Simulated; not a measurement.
# Magnetic state of FePt3 (Isoferroplatinum) from several starts

Wanted: the moments of FePt3 (Isoferroplatinum) and the energy of each order that was tried.

Method: PBE; plane-wave spin-polarised DFT, collinear, default PAW files, self-consistent single point.

## 1. Starting point

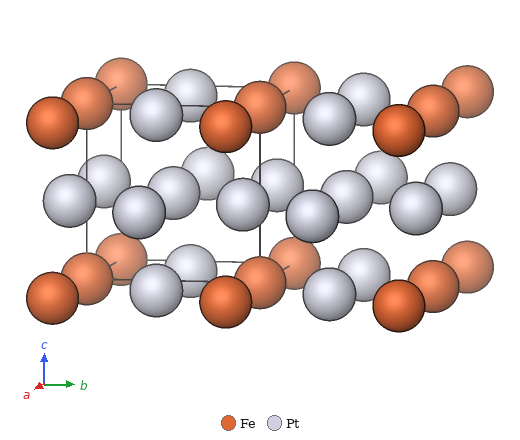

Start, viewed slightly off an axis; iron orange, platinum light grey. 2×2×1 cells are drawn. Some periodic images of atoms are drawn too.

## 2. Start 1: ferro +

The density is converged from the given moments; the state reached depends on that start.

All moments start parallel, the simplest order.

input.yaml reads:

```yaml
crystal:
  lattice:
    - [3.864, 0.0, 0.0]
    - [0.0, 3.864, 0.0]
    - [0.0, 0.0, 3.864]
  atoms:
    - { symbol: Fe, position: [0.0, 0.0, 0.0], spin: 2.8 }
    - { symbol: Pt, position: [0.0, 0.5, 0.5] }
    - { symbol: Pt, position: [0.5, 0.0, 0.5] }
    - { symbol: Pt, position: [0.5, 0.5, 0.0] }
magnetization:
  spin_polarized: true
kpoints:
  mp_grid: { grid: [12, 12, 12] }
hamiltonian:
  xc: pbe
scf:
  occupations: { method: fermi_dirac, width: 0.05 }
  lower_state_search: "off"
checkpoint:
  write: ground.run
  compress: false
  write_wavefunctions: false
  write_every: 100000
```

Launch:

```sh
$ dft run input.yaml --threads 2 --pin off --max-ram 5120MiB --backend cpu --events-out ev --progress --plain --runs-dir out
```

Numbers of over 12 decimals in the logs are rounded to 6 here.

Log:

```text
Engine: dft, aarch64-unknown-linux-gnu
Pseudopotentials: kind: paw
Pseudopotential: Fe, paw, valence charge 16, recommended cutoff 420 eV (normal), Fe.paw
Pseudopotential: Pt, paw, valence charge 18, recommended cutoff 420 eV (normal), Pt.paw
Functional definition: PBE
  parameter kappa = 0.804
  parameter beta = 0.066725
  exchange = pbe_x(kappa = kappa, mu = beta*pi^2/3)
  correlation = pbe_c(beta = beta)
Crystal: 4 atoms, lattice volume = 57.691 Å³
Basis set: ecut = 420 eV, 1141 PW (Γ)
Bands: 44, of which v1, the nominal top of the filled ones, is band 35 counted from 1 (34 counted from 0)
Symmetry: 48 space group operations
Space group: Pm-3m (ITA 221), of the structure as read, at distance tolerance 3.9e-5 Å
Magnetic group: BNS 221.92 (UNI 1594), of the structure as read, at distance tolerance 3.9e-5 Å
k-points: 84 of 1728
Non-local potential: Fe, projectors of the file, l = 0: 3, l = 1: 2, l = 2: 3, l = 3: 1
Non-local potential: Pt, projectors of the file, l = 0: 3, l = 1: 2, l = 2: 2, l = 3: 1
PAW form: soft (Blöchl's): semilocal exchange-correlation on the pseudo side does not see the compensation charge
PAW one-centre angular grid: Fe, 590 points (default); XC on 64 Gauss nodes
PAW one-centre angular grid: Pt, 590 points (default); XC on 64 Gauss nodes
Initial density: superposition of atomic densities (chi_scale 0.1, normalization cell)
Starting moments: Σ|m| = 2.8 μB on 1 of 4 sites
Initial wavefunctions: pseudopotential atomic-orbital guess
Functional: x = pbe(κ = 0.804, μ = 0.219515), c = pbe(β = 0.066725)
SCF iter   1: F=—  HF=-42054.946143 eV  |F-HF|=—  |Δ(HF+E_count)|=         —  Δρ=2.16e-1 (↑7.88e-2 ↓2.16e-1)  dr2=6.60e1  dr2_m=3.27e0  M=1.723 μB ∫|m|=1.771 μB  β_m=0.30  ethr=3.10e-3  ⟨swp⟩=5.8  Hψ=24024  notcnv=0  defer=20
preconditioner: auto → Kerker (q_TF=auto, 2.818 Å⁻¹)  [metal: Δε(μ)=0.001 eV  Ē_g=8.580 eV  σ=0.050 eV  W_gap=0.01  n_scr=26 (ndim 8)  ℏωp=30.1 eV  f_vac=0.000  D(μ)=5.39/eV (n_scr^D=80)]
spin=Collinear: Kerker preconditioning applied to the charge; magnetization (m = ρ↑ − ρ↓) channel mixes plain (no charge-response kernel on spin).
SCF iter   2: F=—  HF=-42054.028244 eV  |F-HF|=—  |Δ(HF+E_count)|=   9.18e-1  Δρ=1.81e-1 (↑1.10e-1 ↓1.81e-1)  dr2=4.39e1  dr2_m=9.19e-1  M=3.875 μB ∫|m|=3.883 μB  β_m=1.00  ethr=3.10e-3  ⟨swp⟩=3.6  Hψ=16727  notcnv=0  defer=305
SCF iter   3: F=—  HF=-42050.228082 eV  |F-HF|=—  |Δ(HF+E_count)|=    3.80e0  Δρ=4.95e-2 (↑2.10e-2 ↓4.95e-2)  dr2=1.90e0  dr2_m=1.37e-1  M=4.045 μB ∫|m|=4.115 μB  β_m=1.00  ethr=3.10e-3  ⟨swp⟩=3.2  Hψ=15352  notcnv=0  defer=266
SCF iter   4: F=—  HF=-42050.671837 eV  |F-HF|=—  |Δ(HF+E_count)|=   4.44e-1  Δρ=1.28e-1 (↑3.25e-2 ↓1.28e-1)  dr2=1.57e1  dr2_m=1.46e0  M=2.830 μB ∫|m|=2.998 μB  β_m=0.30  ethr=2.72e-3  ⟨swp⟩=2.5  Hψ=15250  notcnv=0  defer=290
SCF iter   5: F=—  HF=-42050.191250 eV  |F-HF|=—  |Δ(HF+E_count)|=   4.81e-1  Δρ=6.79e-2 (↑1.40e-2 ↓6.79e-2)  dr2=3.13e0  dr2_m=6.83e-1  M=4.324 μB ∫|m|=4.432 μB  β_m=1.00  ethr=2.72e-3  ⟨swp⟩=2.5  Hψ=12842  notcnv=0  defer=293
SCF iter   6: F=—  HF=-42049.939897 eV  |F-HF|=—  |Δ(HF+E_count)|=   2.51e-1  Δρ=1.36e-2 (↑1.36e-2 ↓1.10e-2)  dr2=2.83e-2  dr2_m=7.21e-2  M=4.151 μB ∫|m|=4.278 μB  β_m=0.30  ethr=2.72e-3  ⟨swp⟩=2.0  Hψ=9351  notcnv=0  defer=290
SCF iter   7: F=—  HF=-42050.118494 eV  |F-HF|=—  |Δ(HF+E_count)|=   1.79e-1  Δρ=1.53e-2 (↑1.14e-2 ↓1.53e-2)  dr2=5.23e-1  dr2_m=5.59e-3  M=4.357 μB ∫|m|=4.483 μB  β_m=1.00  ethr=4.04e-5  ⟨swp⟩=2.0  Hψ=13989  notcnv=0  defer=291
SCF iter   8: F=—  HF=-42050.184263 eV  |F-HF|=—  |Δ(HF+E_count)|=   6.58e-2  Δρ=1.07e-2 (↑1.03e-2 ↓1.07e-2)  dr2=3.28e-1  dr2_m=6.07e-4  M=4.381 μB ∫|m|=4.517 μB  β_m=0.30  ethr=4.04e-5  ⟨swp⟩=2.0  Hψ=11460  notcnv=0  defer=291
SCF iter   9: F=—  HF=-42050.217405 eV  |F-HF|=—  |Δ(HF+E_count)|=   3.31e-2  Δρ=1.00e-2 (↑6.22e-3 ↓1.00e-2)  dr2=2.57e-2  dr2_m=3.38e-2  M=4.233 μB ∫|m|=4.378 μB  β_m=0.30  ethr=4.04e-5  ⟨swp⟩=2.0  Hψ=13768  notcnv=0  defer=291
SCF iter  10: F=—  HF=-42050.243275 eV  |F-HF|=—  |Δ(HF+E_count)|=   2.59e-2  Δρ=3.04e-3 (↑3.04e-3 ↓2.15e-3)  dr2=1.08e-3  dr2_m=3.40e-3  M=4.296 μB ∫|m|=4.442 μB  β_m=1.00  ethr=3.67e-5  ⟨swp⟩=2.0  Hψ=12636  notcnv=0  defer=289
[...]
spin-set hold released at iteration 14 (site moments contracting): the magnetisation degrees of freedom join the quasi-Newton model from the next iteration; the mixer history was flushed
[...]
SCF iter  17: F=—  HF=-42050.268593 eV  |F-HF|=—  |Δ(HF+E_count)|=   2.37e-4  Δρ=4.41e-4 (↑4.41e-4 ↓4.09e-4)  dr2=6.09e-6  dr2_m=9.40e-5  M=4.341 μB ∫|m|=4.500 μB  β_m=0.43  ethr=1.82e-7  ⟨swp⟩=2.0  Hψ=11880  notcnv=0  defer=289
SCF iter  18: F=—  HF=-42050.269164 eV  |F-HF|=—  |Δ(HF+E_count)|=   5.71e-4  Δρ=2.37e-4 (↑6.69e-5 ↓2.37e-4)  dr2=2.91e-5  dr2_m=9.00e-6  M=4.347 μB ∫|m|=4.508 μB  β_m=0.71  ethr=8.71e-9  ⟨swp⟩=3.0  Hψ=15655  notcnv=0  defer=289
SCF iter  19: F=—  HF=-42050.269182 eV  |F-HF|=—  |Δ(HF+E_count)|=   1.72e-5  Δρ=7.24e-5 (↑1.08e-5 ↓7.24e-5)  dr2=3.74e-6  dr2_m=6.02e-7  M=4.350 μB ∫|m|=4.512 μB  β_m=0.85  ethr=8.71e-9  ⟨swp⟩=2.0  Hψ=12521  notcnv=0  defer=289
iter 20 met the thresholds in force, and the SCF goes on: an eigenvalue changes by 0.94 meV, over its tolerance of 0.50 meV (output.eigenvalues, Limitations)
SCF iter  20: F=-42050.269182 eV  HF=-42050.269182 eV  |F-HF|=2.21e-8  |Δ(HF+E_count)|=   9.07e-8  Δρ=5.62e-6 (↑5.62e-6 ↓4.84e-6)  dr2=3.67e-8  dr2_m=7.92e-9  M=4.351 μB ∫|m|=4.513 μB  β_m=0.93  ethr=1.43e-10  ⟨swp⟩=1.9  Hψ=18892  notcnv=0
iter 21 met the thresholds in force, and the SCF goes on: an eigenvalue changes by 1.55 meV, over its tolerance of 0.50 meV (output.eigenvalues, Limitations)
SCF iter  21: F=-42050.269182 eV  HF=-42050.269182 eV  |F-HF|=6.48e-8  |Δ(HF+E_count)|=   9.52e-9  Δρ=7.32e-6 (↑3.04e-6 ↓7.32e-6)  dr2=6.67e-8  dr2_m=3.37e-9  M=4.351 μB ∫|m|=4.513 μB  β_m=1.00  ethr=5.25e-11  ⟨swp⟩=1.0  Hψ=18618  notcnv=0
Mixer restart at iter 21: flushing history
SCF iter  22: F=-42050.269158 eV  HF=-42050.269183 eV  |F-HF|=2.50e-5  |Δ(HF+E_count)|=   1.21e-6  Δρ=1.60e-4 (↑3.57e-5 ↓1.60e-4)  dr2=2.64e-5  dr2_m=2.38e-6  M=4.350 μB ∫|m|=4.512 μB  β_m=1.00  ethr=5.25e-11  ⟨swp⟩=2.8  Hψ=13355  notcnv=0  defer=294  κ⁻¹=1.0e0(r=1)
SCF iter  23: F=-42050.269182 eV  HF=-42050.269182 eV  |F-HF|=1.88e-8  |Δ(HF+E_count)|=   1.21e-6  Δρ=4.63e-6 (↑1.01e-6 ↓4.63e-6)  dr2=2.05e-8  dr2_m=1.82e-9  M=4.351 μB ∫|m|=4.513 μB  ethr=5.25e-11  ⟨swp⟩=1.0  Hψ=21244  notcnv=0
SCF 1 converged in 23 iterations: F = -42050.269182 eV  dr2 = 2.05e-8
  greatest PAW one-centre occupation: 1.003 electrons in one spin orbital (limit 2), on the Fe atom at site 0 (counted from 0), in its partial waves of l = 1
SCF converged after 23 iterations
an eigenvalue changed by more than its tolerance at an iteration that met the thresholds in force, so the SCF went on 2 times, its first undamped step at iteration 21: the last check found none over its tolerance
Magnetization: 4.3510 μB (37.1755 up, 32.8245 down)
Absolute magnetization: 4.5136 μB (∫|ρ↑−ρ↓|, with the PAW one-centre terms)
Spin contamination: 0.1017 ħ² per cell (⟨S²⟩ above its minimum at these occupations)
Per-site moments (μB) at R_I (Å): [(3.263503, 1.127057), (0.378293, 1.127057), (0.378293, 1.127057), (0.378293, 1.127057)]
Free energy (F): -42050.269182 eV
Harris-Foulkes:  -42050.269182 eV  (|F-HF|=1.88e-8)
Internal energy: -42050.234941 eV  (E = F + TS)
E sigma→0 (E₀):  -42050.252061 eV
Entropy (-TS):   -0.034241 eV (-8.560 meV/atom)
Fermi energy:    22.305994 eV
--- Per-component energies (eV) ---
  E_band       = -622.884572
  E_kinetic    = 2260.424353
  E_local      = -6564.732035  (includes V_loc(G=0)·N_el)
  E_nonlocal   = 822.201803
  E_hartree    = 2544.001580
  E_xc         = -903.819669
  E_vxc        = -1061.116050  (∫ρ·V_xc dr)
  E_paw        = -29730.520013  (= ΣΔE_a)
  E_vpaw       = -1167.661942  (= ΣTr[D̂ρ^β])
  E_aug_tail   = 0.001453  (compensation charges beyond the density's cutoff)
  E_ewald      = -10477.792411
  E_smearing   = -0.034241  (= −TS)
  E_closure    = 0.000000  (closes the sum)
  Σ components = -42050.269182   (vs F -42050.269182, Δ=0.00e0)
```

It took 29 s on 2 threads of Arm Neoverse V2, shared host; peak memory 0.52 GiB; 56 s of CPU time.

Reading the cycles: dr2 is the Hartree energy of the density residual (eV), the measure of convergence; HF is the Harris–Foulkes estimate of the energy, which meets the free energy F at convergence.

Site moment by atom:

```tsv
atom	site moment (μB)
Fe1	3.26
Pt2	0.38
Pt3	0.38
Pt4	0.38
```

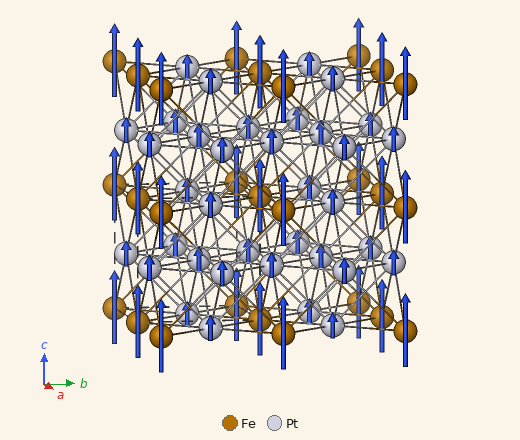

Site moment as arrows, the longest 3.26 μB. Up and down stand for the sign. Arrows give size and sign along the axis of quantisation, drawn up and down the page. Each arrow also spans its atom, so small moments look longer than they are. 2×2×2 cells are drawn. Some periodic images of atoms are drawn too.

The run ends ferromagnetic, with moments up to 3.26 μB.

## 3. Run 2 (antiferro q=(0,0,1/2) +−)

Wavevectors q are in fractions of the reciprocal vectors of the first cell as typed.

Now an order with opposed moments, at the same cutoff and smearing.

This order needs a doubled cell of 8 atoms.

input.yaml, the sections that differ from step 2:

```yaml
crystal:
  lattice:
    - [3.864, 0.0, 0.0]
    - [0.0, 3.864, 0.0]
    - [0.0, 0.0, 7.728]
  atoms:
    - { symbol: Fe, position: [0.0, 0.0, 0.0], spin: 2.8 }
    - { symbol: Fe, position: [0.0, 0.0, 0.5], spin: -2.8 }
    - { symbol: Pt, position: [0.0, 0.5, 0.25] }
    - { symbol: Pt, position: [0.0, 0.5, 0.75] }
    - { symbol: Pt, position: [0.5, 0.0, 0.25] }
    - { symbol: Pt, position: [0.5, 0.0, 0.75] }
    - { symbol: Pt, position: [0.5, 0.5, 0.0] }
    - { symbol: Pt, position: [0.5, 0.5, 0.5] }
kpoints:
  mp_grid: { grid: [12, 12, 6] }
# magnetization, hamiltonian, scf, checkpoint: as in step 2
```

Log:

```text
[...]
Crystal: 8 atoms, lattice volume = 115.383 Å³
Basis set: ecut = 420 eV, 2281 PW (Γ)
Bands: 88, of which v1, the nominal top of the filled ones, is band 70 counted from 1 (69 counted from 0)
Symmetry: 16 space group operations
[...]
k-points: 112 of 864
[...]
Starting moments: Σ|m| = 5.6 μB on 2 of 8 sites
Starting magnetic order: antiferromagnet; a translation exchanges its spin sublattices: spin-degenerate at every k-point
[...]
SCF iter   1: F=—  HF=-84109.773773 eV  |F-HF|=—  |Δ(HF+E_count)|=         —  Δρ=1.65e-1 (↑1.65e-1 ↓1.65e-1)  dr2=1.35e2  dr2_m=6.93e0  M=0.000 μB ∫|m|=2.395 μB  β_m=0.30  ethr=3.10e-3  ⟨swp⟩=5.1  Hψ=30916  notcnv=0  defer=219
[...]
SCF iter  15: F=—  HF=-84100.674931 eV  |F-HF|=—  |Δ(HF+E_count)|=   1.51e-3  Δρ=9.69e-5 (↑9.69e-5 ↓9.69e-5)  dr2=1.85e-5  dr2_m=5.89e-6  M=0.000 μB ∫|m|=7.270 μB  β_m=0.30  ethr=6.78e-7  ⟨swp⟩=1.9  Hψ=10462  notcnv=0  defer=756
[...]
spin-set hold released at iteration 15 (site moments' squared step at or under half its running peak, from the soft ceiling on): the magnetisation degrees of freedom join the quasi-Newton model from the next iteration; the mixer history was flushed
SCF iter  16: F=—  HF=-84100.676508 eV  |F-HF|=—  |Δ(HF+E_count)|=   1.58e-3  Δρ=3.00e-4 (↑3.00e-4 ↓3.00e-4)  dr2=1.23e-4  dr2_m=7.82e-5  M=0.000 μB ∫|m|=7.278 μB  β_m=0.60  ethr=1.32e-8  ⟨swp⟩=2.0  Hψ=16432  notcnv=0  defer=756
[...]
SCF iter  23: F=-84100.678258 eV  HF=-84100.678258 eV  |F-HF|=6.00e-9  |Δ(HF+E_count)|=   1.77e-8  Δρ=1.07e-6 (↑1.07e-6 ↓1.07e-6)  dr2=6.46e-9  dr2_m=1.62e-10  M=0.000 μB ∫|m|=7.295 μB  ethr=7.14e-11  ⟨swp⟩=1.0  Hψ=19404  notcnv=0
SCF 1 converged in 23 iterations: F = -84100.678258 eV  dr2 = 6.46e-9
[...]
SCF converged after 23 iterations
Magnetization: 0.0000 μB (70.0000 up, 70.0000 down)
Absolute magnetization: 7.3113 μB (∫|ρ↑−ρ↓|, with the PAW one-centre terms)
[...]
Per-site moments (μB) at R_I (Å): [(3.286895, 1.127057), (-3.286895, 1.127057), (-1.1959633287093963e-15, 1.127057), (1.249492701403336e-15, 1.127057), (-1.1860432537693293e-15, 1.127057), (1.2398793726140214e-15, 1.127057), (0.151344, 1.127057), (-0.151344, 1.127057)]
Free energy (F): -84100.678258 eV
[...]
Internal energy: -84100.620115 eV  (E = F + TS)
E sigma→0 (E₀):  -84100.649187 eV
Entropy (-TS):   -0.058143 eV (-7.268 meV/atom)
Fermi energy:    22.245197 eV
[...]
```

Wall time 64 s (2 threads); peak memory 1.3 GiB; 2.1 min of CPU time.

Site moment by atom:

```tsv
atom	site moment (μB)
Fe1	3.29
Fe2	-3.29
Pt3	0.00
Pt4	0.00
Pt5	0.00
Pt6	0.00
Pt7	0.15
Pt8	-0.15
```

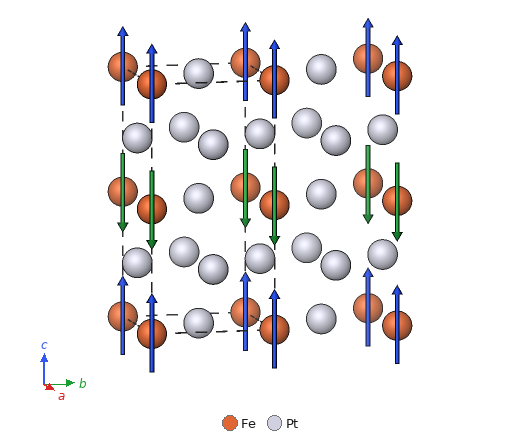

Site moment as arrows, the longest 3.29 μB. Up and down stand for the sign. Arrows give size and sign along the axis of quantisation, drawn up and down the page. The two directions have two colours. 1×2×1 cells are drawn. Some periodic images of atoms are drawn too.

The run ends antiferromagnetic, with moments up to 3.29 μB, 17.5 meV an atom below the first run in free energy.

(Part 1 of 2 ends here.)

[Logs and program files are shortened in this print: banners, set-up blocks, solver, clock and traceback lines can be left out without a mark of their own.]

[Logs are printed without paths, hosts, clocks, repeated set-up lines and the standing remarks that a program may print on its own settings, such as how far it seeks lower states.]

[Hosts, paths, dates, database ids (printed as entryN), source tags and the programs' standing remarks are cut or masked in the printed files.]

[Where a cell is said to come from a database of computed structures, the database is the Materials Project.]
